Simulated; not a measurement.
# Effective band structure of MoIr, part 2 of 2

How much of the parent's band structure survives the superstructure in MoIr?

DFT, LDA, plane-wave PAW, default files, scalar-relativistic (the session's first sound run).

So far: The structure; Unfolding onto the small cell.

## (2) Unfolding onto the small cell (continued)

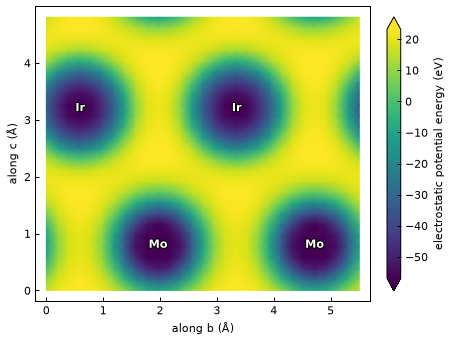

Electrostatic potential energy in the bc plane at fractional x = 0.250, with atoms of Ir and Mo within 0.2 Å of it. With pseudopotentials it is smooth inside the atoms' cores, unlike the true potential. The map starts off the cell's origin, so that atoms lie inside it.

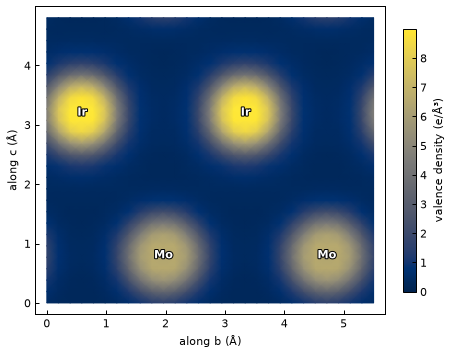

Valence density in the bc plane at fractional x = 0.250, with atoms of Ir and Mo within 0.2 Å of it. It is the smooth field of the valence electrons, not physical close to the nuclei. The map starts off the cell's origin, so that atoms lie inside it.

The spectra weight each projected shell by its atomic cross section (Dirac–Hartree–Slater) and angular factor, for linear light with the analyser at 0° from the polarisation. Broadening, on top of any smearing of the DOS itself: a Gaussian of 0.3 eV and a Lorentzian of 0.05 eV plus 0.08 times the binding energy (full widths), Fermi edge at 20 K. Curves are cut 10 eV under the photon energy, above any shell that the free atom's threshold puts out of reach, or at the lower edge of the window: 10.4 eV at 21.2 eV, 10.4 eV at 40.8 eV, 10.4 eV at 100 eV, 10.4 eV at 1486.7 eV and 10.4 eV at 5414.7 eV. A star in tables and legends marks shells that hold the states left over by the projection (1.7 % of the filled ones), a stand-in for orbitals that the files don't project on. Dipole terms alone, which is rough above 3 keV; no background, satellites or final-state effects.

How the area divides among the shells (%):

| shell | 21.2 eV | 40.8 eV | 100 eV | 1486.7 eV | 5414.7 eV |
| --- | --- | --- | --- | --- | --- |
| Ir 6s | 0.1 | 0.0 | 0.7 | 1.4 | 3.9 |
| Ir 5d | 47.7 | 69.8 | 97.4 | 77.7 | 88.7 |
| Mo 5s | 0.1 | 0.1 | 1.1 | 1.0 | 2.0 |
| Mo 4d | 51.8 | 30.0 | 0.8 | 19.7 | 5.1 |

Cross sections used, in Mb an electron:

| shell | 21.2 eV | 40.8 eV | 100 eV | 1486.7 eV | 5414.7 eV |
| --- | --- | --- | --- | --- | --- |
| Ir 6s | 0.068 | 0.014 | 0.010 | 2.9e-4 | 3.2e-5 |
| Ir 5d | 4.0 | 3.0 | 0.13 | 0.0021 | 1.0e-4 |
| Mo 5s | 0.022 | 0.027 | 0.014 | 2.2e-4 | 1.8e-5 |
| Mo 4d | 5.0 | 1.6 | 0.021 | 8.4e-4 | 1.1e-5 |

States with weight above 0.08 nearest the zero at Γ of the zone, within the window kept, -9.0 to 3.4 eV (levels that the program groups as degenerate share a row):

| E (eV) | weight, total |
| --- | --- |
| -2.33 | 0.79 |
| -2.32 | 0.93 |
| -1.98 | 0.08 |
| -1.64 | 0.92 |
| -1.35 | 0.94 |
| -1.16 | 0.32 |
| -1.01 | 0.89 |
| -0.88 | 0.18 |
| -0.45 | 0.95 |
| 1.00 | 0.98 |

States with weight above 0.08 nearest the zero at M of the zone, within the window kept, -9.0 to 3.4 eV (levels that the program groups as degenerate share a row):

| E (eV) | weight, total |
| --- | --- |
| -2.82 | 0.50 |
| -1.95 | 0.50 |
| -1.80 | 0.50 |
| -1.46 | 0.50 |
| -1.16 | 0.50 |
| -0.99 | 0.50 |
| -0.42 | 0.50 |
| 1.88 | 0.50 |
| 2.20 | 0.50 |
| 2.35 | 0.50 |

States with weight above 0.08 nearest the zero at K of the zone, within the window kept, -9.0 to 3.4 eV (levels that the program groups as degenerate share a row):

| E (eV) | weight, total |
| --- | --- |
| -2.41 | 0.53 |
| -2.37 | 0.65 |
| -2.23 | 0.13 |
| -1.07 | 0.66 |
| -0.59 | 0.15 |
| -0.54 | 0.14 |
| 0.88 | 0.48 |
| 1.55 | 0.10 |
| 2.27 | 0.58 |
| 2.41 | 0.80 |

States with weight above 0.08 nearest the zero at A of the zone, within the window kept, -9.0 to 3.4 eV (levels that the program groups as degenerate share a row):

| E (eV) | weight, total |
| --- | --- |
| -5.83 | 0.57 |
| -4.68 | 0.33 |
| -2.65 | 1.87 |
| -2.47 | 1.84 |
| -1.97 | 1.69 |
| -0.85 | 0.47 |
| 0.74 | 0.33 |
| 1.57 | 1.65 |
| 2.02 | 1.41 |
| 3.29 | 0.28 |

At the Fermi level the DOS is 2.87 states/eV a cell, and on the broadened curves Mo 4d holds 54 % of the total there.

## (3) With spin–orbit coupling

This step: DFT, LDA, plane-wave PAW, default files, with spin-orbit coupling.

Spin–orbit coupling splits and shifts levels of heavy atoms, so the bands are solved again with spinors.

input.yaml reads:

```yaml
crystal:
  lattice:
    - [4.429, 0.0, 0.0]
    - [0.0, 2.752, 0.0]
    - [0.0, 0.0, 4.804]
  atoms:
    - { symbol: Ir, position: [0.75, 0.5, 0.333] }
    - { symbol: Ir, position: [0.25, 0.5, 0.667] }
    - { symbol: Mo, position: [0.75, 0.0, 0.833] }
    - { symbol: Mo, position: [0.25, 0.0, 0.167] }
kpoints:
  mp_grid: { grid: [8, 12, 8] }
scf:
  occupations: { method: fermi_dirac, width: 0.05 }
  n_extra_bands: 20
hamiltonian:
  xc: lda
  pseudopotentials: { kind: paw_fr }
output:
  forces: true
  stress: true
  eigenstates:
    kpoints:
      - [0.0, 0.0, 0.0]
      - [0.0, 0.04154433, 0.04187033]
      - [0.0, 0.08308867, 0.08374067]
      - [0.0, 0.124633, 0.125611]
      - [0.0, 0.16617733, 0.16748133]
      - [0.0, 0.20772167, 0.20935167]
      # [... 48 more points ...]
      - [0.5, 0.36005117, -0.0788535]
      - [0.5, 0.332355, 0.004887]
    e_range: [-9.0, 4.0]
    unfold: { supercell_matrix: [[0, 0, 1], [1, 0, 0], [1, 2, 0]] }
magnetization:
  noncollinear: true
  spin_orbit: true
```

Launch:

```sh
$ dft run input.yaml --threads 4 --pin off --max-ram 8192MiB --backend cpu --events-out ev --progress --plain --runs-dir out
```

Numbers of over 12 decimals in the logs are rounded to 6 here.

Log:

```text
[...]
non-collinear run that drives no moment, with spin-orbit: no starting moment large enough to seed its density (crystal.atoms[].spin), no starting occupations that ask for one, no magnetisation constraint and no magnetic field, so the semilocal B_xc is pinned to zero
Crystal: 4 atoms, lattice volume = 58.554 Å³
Basis set: ecut = 420 eV, 1143 PW (Γ)
Bands: 82, of which v1, the nominal top of the filled ones, is band 62 counted from 1 (61 counted from 0)
Symmetry: 8 space group operations + 8 with time reversal
[...]
k-points: 175 of 768
Projection manifold: j_resolved (fully-relativistic pseudo-atomic orbitals)
[...]
SCF iter   1: F=—  HF=-33080.076219 eV  |F-HF|=—  |Δ(HF+E_count)|=         —  Δρ=1.10e-1  dr2=1.16e1  dr2_m=0.00e0 (ungated)  ethr=3.10e-3  |M|=0.00e0 ∫|m|=0.00e0 μB  |m|>n=0.0e0 m-floor=0.0e0 τ_xc=0.0e0  β_m=0.30  ⟨swp⟩=5.2  Hψ=29743  notcnv=0  defer=562
[...]
spin=Noncollinear: Kerker preconditioning applied to the charge; magnetization (m_x, m_y, m_z) channels mix plain (no charge-response kernel on spin).
SCF iter   2: F=—  HF=-33078.332130 eV  |F-HF|=—  |Δ(HF+E_count)|=    1.74e0  Δρ=6.69e-2  dr2=3.10e0  dr2_m=0.00e0 (ungated)  ethr=3.10e-3  |M|=0.00e0 ∫|m|=0.00e0 μB  |m|>n=0.0e0 m-floor=0.0e0 τ_xc=0.0e0  β_m=0.46  ⟨swp⟩=2.1  Hψ=10318  notcnv=0  defer=1924
[...]
SCF iter   9: F=-33077.381876 eV  HF=-33077.381876 eV  |F-HF|=2.87e-9  |Δ(HF+E_count)|=   6.95e-9  Δρ=2.27e-6  dr2=3.90e-9  dr2_m=0.00e0 (ungated)  ethr=1.61e-10  |M|=0.00e0 ∫|m|=0.00e0 μB  |m|>n=0.0e0 m-floor=0.0e0 τ_xc=0.0e0  ⟨swp⟩=10.7  Hψ=32867  notcnv=0
SCF 1 converged in 9 iterations: F = -33077.381876 eV  dr2 = 3.90e-9
[...]
NSCF: frozen V_eff on 56 k-points
SCF converged after 9 iterations
Magnetization: |M| = 0.0000 μB,  M = (+0.0000, +0.0000, +0.0000) μB
Absolute magnetization: 0.0000 μB (∫|m|)
  site 0: m = (+0.0000, +0.0000, +0.0000) μB, |m| = 0.0000 μB  (R = 1.12 Å)
  site 1: m = (+0.0000, +0.0000, +0.0000) μB, |m| = 0.0000 μB  (R = 1.12 Å)
  site 2: m = (+0.0000, +0.0000, +0.0000) μB, |m| = 0.0000 μB  (R = 1.12 Å)
  site 3: m = (+0.0000, +0.0000, +0.0000) μB, |m| = 0.0000 μB  (R = 1.12 Å)
Free energy (F): -33077.381876 eV
[...]
Internal energy: -33077.361309 eV  (E = F + TS)
E sigma→0 (E₀):  -33077.371592 eV
Entropy (-TS):   -0.020567 eV (-5.142 meV/atom)
Fermi energy:    23.051665 eV
[...]
--- Forces (eV/Å), atoms counted from 1 ---
  atom   1  Ir     0.00000000     0.00000000    -0.61605909
  atom   2  Ir     0.00000000     0.00000000     0.61605909
  atom   3  Mo     0.00000000     0.00000000    -0.22213677
  atom   4  Mo     0.00000000     0.00000000     0.22213677
  max |Σ_I F_I| component: 2.78e-17 eV/Å
--- Stress (GPa, compression-positive) ---
       -8.961311       0.000000       0.000000
        0.000000      -8.729461       0.000000
        0.000000       0.000000      -7.010173
  P = ⅓ Tr σ = -8.2336 GPa (-82.336 kbar)
--- Band table (eV; the first three rows and the last of 175) ---
  k-point 0: bands = [... 58 lower, 22.1420, 22.1420, 22.1855, 22.1855, 22.6982, 22.6982, 23.9885, 23.9885, ... 16 higher]
  k-point 1: bands = [... 58 lower, 22.0573, 22.0573, 22.1721, 22.1721, 22.5765, 22.5765, 23.3673, 23.3673, ... 16 higher]
  k-point 2: bands = [... 58 lower, 21.9259, 21.9259, 22.1282, 22.1282, 22.1743, 22.1743, 22.7842, 22.7842, ... 16 higher]
  k-point 174: bands = [... 58 lower, 23.5811, 23.5811, 24.2087, 24.2087, 24.2087, 24.2087, 25.1551, 25.1551, ... 16 higher]
```

It took 51 s on 4 threads of Intel Xeon Platinum 8488C (Sapphire Rapids), shared host; peak memory 1.6 GiB.

This step gave:

```yaml
free_energy: -33077.3819 eV
energy_at_zero_smearing: -33077.3716 eV
smearing_term_ts: 0.02057 eV
fermi_energy: 23.05 eV
pressure: -8.234 GPa
```

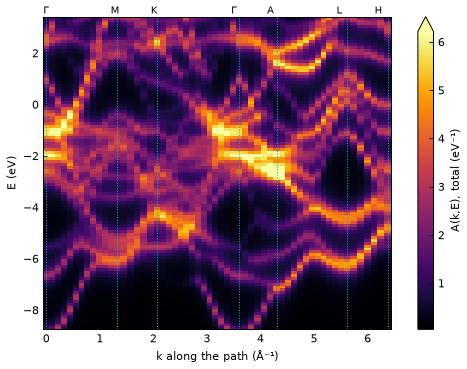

A(k,E), total over k along the path and E. Zero: Fermi level.

Peaks of A(k,E) at the labelled points: for each region the eleven nearest the zero at most, each over 6 % of that point's highest, and the highest may be left out; weight and spread sum the levels within three half widths or 0.3 eV, so near peaks share levels. Peaks of the spectral function, the first 40 of 57 rows:

| point | weight on | E (eV) | A (1/eV) | weight near the peak | rms spread of levels (eV) |
| --- | --- | --- | --- | --- | --- |
| Γ | total | -6.66 | 2.712 | 1.76 | 0.127 |
| Γ | total | -5.58 | 1.061 | 0.557 | 0.015 |
| Γ | total | -2.62 | 4.236 | 4.693 | 0.345 |
| Γ | total | -1.98 | 6.425 | 4.769 | 0.23 |
| Γ | total | -1.14 | 5.88 | 4.732 | 0.144 |
| Γ | total | -0.36 | 3.909 | 4.088 | 0.274 |
| Γ | total | 0.94 | 3.377 | 1.938 | 0 |
| Γ | total | 2.42 | 4.097 | 3.821 | 0.174 |
| Γ | total | 2.62 | 4.109 | 3.821 | 0.174 |
| M | total | -6.08 | 4.398 | 4 | 0.243 |
| M | total | -5.58 | 3.148 | 5 | 0.376 |
| M | total | -5.36 | 3.242 | 3 | 0.199 |
| M | total | -3.62 | 1.869 | 1 | 0 |
| M | total | -2.82 | 1.983 | 1 | 0 |
| M | total | -1.98 | 2.604 | 3 | 0.225 |
| M | total | -1.5 | 3.51 | 5 | 0.361 |
| M | total | -1.26 | 3.381 | 4 | 0.266 |
| M | total | -0.44 | 2.053 | 2 | 0.284 |
| M | total | 1.96 | 3.212 | 3 | 0.223 |
| M | total | 2.38 | 2.31 | 3 | 0.223 |
| K | total | -5.54 | 3.189 | 1.84 | 0 |
| K | total | -4.2 | 5.131 | 4.435 | 0.151 |
| K | total | -3.4 | 3.189 | 2.618 | 0.258 |
| K | total | -2.84 | 3.229 | 4.685 | 0.387 |
| K | total | -2.54 | 3.764 | 3.768 | 0.258 |
| K | total | -1.04 | 2.488 | 1.692 | 0.136 |
| K | total | 0.88 | 1.774 | 0.967 | 0 |
| K | total | 2.44 | 5.63 | 4.337 | 0.114 |
| K | total | 3.28 | 1.678 | 0.81 | 0 |
| A | total | -7.16 | 4.63 | 2.853 | 0 |
| A | total | -5.88 | 2.096 | 1.184 | 0 |
| A | total | -4.78 | 1.434 | 0.754 | 0 |
| A | total | -2.76 | 7.745 | 7.114 | 0.164 |
| A | total | -2.48 | 7.862 | 10.55 | 0.36 |
| A | total | -1.94 | 6.532 | 6.904 | 0.271 |
| A | total | -0.82 | 2.046 | 1.034 | 0 |
| A | total | 0.7 | 1.453 | 0.621 | 0 |
| A | total | 1.6 | 6.15 | 6.152 | 0.229 |
| A | total | 2.02 | 5.441 | 6.152 | 0.229 |
| A | total | 3.28 | 1.14 | 0.579 | 0 |

Levels are drawn here with a half width of 0.2 eV, so heights of A(k,E) don't compare between steps with other widths.

## (4) Another try

In this try the input is made faulty on purpose, to show what that does.

This step: DFT, LDA, plane-wave PAW, default files, scalar-relativistic; changed: scf.max_iter = 100.

input.yaml, the sections that differ from step 3:

```yaml
scf:
  n_extra_bands: 10
  max_iter: 100
hamiltonian:
  xc: lda
  pseudopotentials: { kind: paw }
output:
  forces: true
  stress: true
  eigenstates:
    kpoints:
      - [0.0, 0.0, 0.0]
      - [0.0, 0.124633, 0.125611]
      - [0.0, 0.249266, 0.251222]
      - [0.0, 0.373899, 0.376833]
      - [0.0, 0.498532, -0.497556]
      - [0.0, 0.4154435, -0.2463345]
      # [... 10 more points ...]
      - [0.5, 0.4154435, -0.2463345]
      - [0.5, 0.332355, 0.004887]
    e_range: [-9.0, 4.0]
    unfold: { supercell_matrix: [[0, 0, 1], [1, 0, 0], [1, 2, 0]] }
# crystal, kpoints: as in step 3
# magnetization: removed
```

Log:

```text
Error: YAML parse error: `scf.occupations.method` is required: fixed only where the cell keeps a band gap throughout the run, explicit beside scf.occupations.values (under evaluate: without them), else a smearing such as fermi_dirac (scf.occupations.width is optional; its entry in the input reference gives the default)
```

Elapsed: 0.03 s, on 4 threads; peak memory 0.04 GiB.

The run ended with an error.

The program's message: “Error: YAML parse error: `scf.occupations.method` is required: fixed only where the cell keeps a band gap throughout the run, explicit beside scf.occupations.values (under evaluate: without them), els …”

The change that led to it: scf.occupations = null.

## (5) Summary of results

```json
{
 "least gap of the main run, on its meshes and path": "under 0.05 eV or none",
 "weight of the stored levels near the edges (6 eV each way at most) held by levels of under half a state": "18 %, in 6.6 levels a point",
 "strongest listed peak within 13 eV of the zero, at 1486.7 eV": "2.0 eV binding, mostly Ir 5d",
 "strongest listed peak within 13 eV of the zero, at 21.2 eV": "2.0 eV binding, mostly Mo 4d",
 "Ir 5d centre of the filled part": "-3.32 eV (7.8 states an atom)"
}
```

What this shows: In MoIr, 55 % of the unfolded weight of the stored levels near the edges (6 eV each way at most) lies in levels of weight 0.8 or more, which follow one band of the small cell, and 18 % in levels under 0.5; close or degenerate levels can share a band's weight without a visible splitting, and the cell has no clear gap on its mesh. At 21.2 eV the valence spectrum has its highest listed peaks within 9.95 eV at 0.6 eV (Mo 4d), 1.1 eV (Mo 4d), 2.0 eV (Mo 4d), 3.6 eV (Ir 5d) and 4.3 eV (Ir 5d). At 1486.7 eV the valence spectrum has its highest listed peaks within 9.95 eV at 1.1 eV (Ir 5d), 2.0 eV (Ir 5d) and 4.3 eV (Ir 5d). The shell named is the one with most of the intensity, cross sections included, not always the one with most states there. The cell isn't relaxed at this level (forces up to 0.64 eV/Å). The small cell is a construct: the lattice that results if the sites told apart by the superstructure are taken as alike. No such crystal need exist. Point labels of the unfolded spectra are those of the small cell's ideal zone; band tables of other cells use their own zones, and a strained cell shifts the points a little. In an ordered cell, fractional weights come from the new period, which folds the small cell's bands onto each other and mixes them.

[Logs are printed without paths, hosts, clocks, repeated set-up lines and the standing remarks that a program may print on its own settings, such as how far it seeks lower states.]

[Hosts, paths, dates, database ids (printed as entryN), source tags and the programs' standing remarks are cut or masked in the printed files.]

[Maps of the electrostatic potential energy from the program leave out the sawtooth potential of an applied field or a dipole correction, so their vacuum need not be flat; work functions include it.]
